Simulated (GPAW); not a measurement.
# Which band structure is which?

MgBr₂ and MgI₂ in single layers of one structure, both from a PBE calculation by GPAW. They differ in one element alone, Br and I, which stand in one column of the periodic table. Each panel has its zero at its own valence-band top.

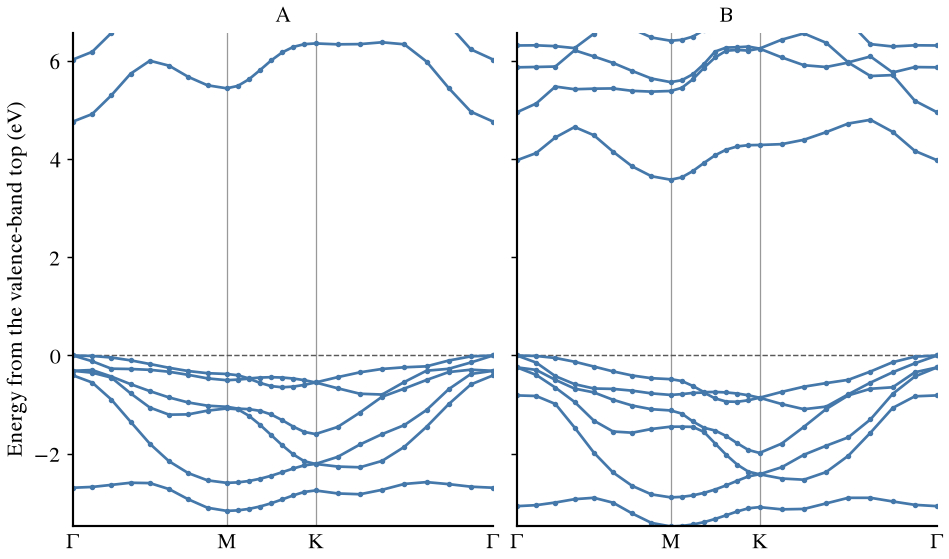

**Which panel shows which compound? The gap falls down the column in these runs.**

A is MgBr₂ and B is MgI₂.

| compound | a (Å) | gap on the path (eV) | kind | valence top | conduction bottom |
| --- | --- | --- | --- | --- | --- |
| MgBr₂ | 3.88 | 4.77 | direct | Γ | Γ |
| MgI₂ | 4.14 | 3.58 | indirect | Γ | M |

MgBr₂ is direct and MgI₂ is indirect. Spin–orbit coupling is left out, which matters most for the heaviest of them.

Measured cost of this study's runs, whether or not they are used above (GPAW, PBE, 3 atoms, cutoff 450 eV), all on 4 MPI ranks of Arm Neoverse V1, shared host:

| run | formula | k-mesh | wall time |
| --- | --- | --- | --- |
| SCF | MgBr2 | 9×9×1 | 7.8 s |
| bands | MgBr2 | – | 11 s |
| SCF | MgI2 | 9×9×1 | 11 s |
| bands | MgI2 | – | 17 s |

Each time is that of one step. Some steps read the files of earlier runs, which need not all be listed here.
